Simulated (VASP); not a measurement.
# V: electronic free energy of the static lattice less the lowest against volume, fitted and tested on a withheld row

System: V, 1 V in the cell, space group Im-3m. From the study “V with r2SCAN: from relaxation to properties”.

Method: r2SCAN, zero-moment start; plane waves and PAW (V_sv) (VASP 6.6.1). Settings shared by all rows: PAW datasets (V_sv), PAW release PBE 64, 12×12×12 k-mesh, ENCUT 400 eV, ISMEAR 1, SIGMA 0.2 eV. All values are for a static lattice at zero temperature.

Each row is one run; the cell is scaled evenly and the fractional positions agree within 0.0002.

Results; the value marked ? is withheld:

```tsv
volume (Å³/atom)	electronic free energy of the static lattice less the lowest (meV/atom)
12.443	37.88
12.707	?
12.972	5.44
13.237	0.00
13.501	1.05
13.766	8.19
14.031	20.22
```

**Question.** Fit the rows given and predict the electronic free energy of the static lattice less the lowest at volume = 12.707 Å³/atom.

**Law.** Energy against volume follows the Birch–Murnaghan form, which is a polynomial in the Eulerian strain: third order, a cubic in t = (V/13.237)^(−2/3) − 1. In symbols, E = c0 + c1 t + c2 t² + c3 t³, with electronic free energy of the static lattice less the lowest in meV/atom.

**Fit.** Least squares on 6 rows gives c0 = 0.053063, c1 = 150.316, c2 = 17830.2 and c3 = -1277.43.

```tsv
volume (Å³/atom)	t	computed	fit	computed − fit
12.443	0.042101	37.88	37.889	-0.009
12.972	0.013573	5.44	5.375	0.065
13.237	0	0.00	0.053	-0.053
13.501	-0.013079	1.05	1.140	-0.090
13.766	-0.025786	8.19	8.054	0.136
14.031	-0.038091	20.22	20.268	-0.048
```

The slope vanishes at t = -0.004213, so the minimum lies at V = 13.237 × (1 + t)^(−3/2) = 13.32 Å³/atom. There B = V d²E/dV² = (4/9)(1 + t)² (d²E/dt²) / V = 189 GPa.

**Prediction.** At volume = 12.707 Å³/atom, t = 0.027616, so the law predicts 17.776 meV/atom. The computed value is 17.74 meV/atom, 0.036 below the prediction. The row lies between fitted rows, so this is an interpolation. The miss is smaller than the rms residual of the fit, 0.077.

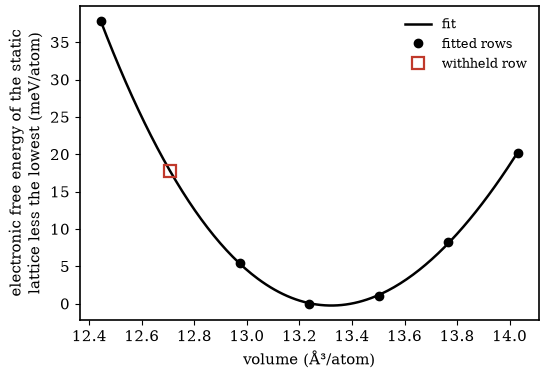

The rows, the fitted law and the withheld row.

Wall times in the study that this comes from, which may hold more runs than are used here (VASP, SCF, r2SCAN, spin-polarised, V, 1 atom, k-mesh 12×12×12, cutoff 400 eV): 7 runs, 10 to 35 s each, on 4 MPI ranks of Intel Xeon Platinum 8375C at 2.90GHz (Ice Lake), shared host.

[Lines on the potential files, build, host, timing and source positions are cut from VASP's logs without a mark.]

[Logs are printed without paths, hosts, clocks, repeated set-up lines and the standing remarks that a program may print on its own settings, such as how far it seeks lower states.]

[Hosts, paths, dates, database ids (printed as entryN), source tags and the programs' standing remarks are cut or masked in the printed files.]

[A measured line is paired with the nearest computed mode of its activity, which favours agreement.]

[In band tables of VASP the shares of atoms and orbitals are scaled to a sum of 1 inside the atoms' spheres.]
